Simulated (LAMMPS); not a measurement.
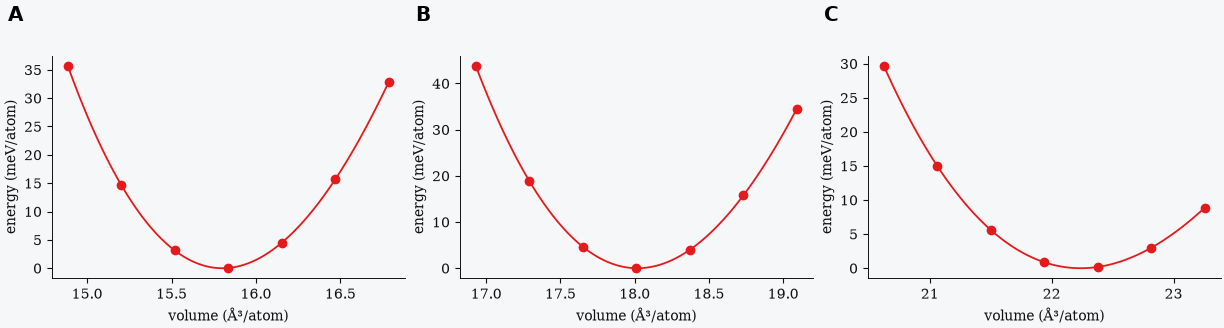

Each panel shows the energy against volume for one of these solids: Cd, R-3m (No. 166); NbRh, Pmma (No. 51); Ta, Im-3m (No. 229).

Computed with LAMMPS 22 Jul 2025 update 4: interatomic potential or force field; energies at scaled volumes of the given cell, shape and fractions fixed unless a setting frees them, counted from the fit's minimum, third-order Birch-Murnaghan fit.

Which panel belongs to which solid?

Answer. A is NbRh (energy from 0.04 meV/atom to 35.68 meV/atom, V0 15.8 Å³/atom, B0 192 GPa); B is Ta (energy from 0.00 meV/atom to 43.76 meV/atom, V0 18.02 Å³/atom, B0 191 GPa); C is Cd (energy from 0.18 meV/atom to 29.66 meV/atom, V0 22.24 Å³/atom, B0 67.9 GPa).

For Cd, limits of the calculation: shape and atomic fractions are frozen while scaling, which makes layered, chain and framework solids too stiff.

For NbRh, limits of the calculation: cross terms by mixing rule; shape and atomic fractions are frozen while scaling, which makes layered, chain and framework solids too stiff.

Run times: 3 timed runs behind this took 0.09 to 0.24 s of wall time each, on one thread of AMD EPYC 9R14 (Zen 4) or Arm Neoverse V1. Launch command: `lmp -in in.lammps -log none -nocite`. The hosts were shared with other jobs.
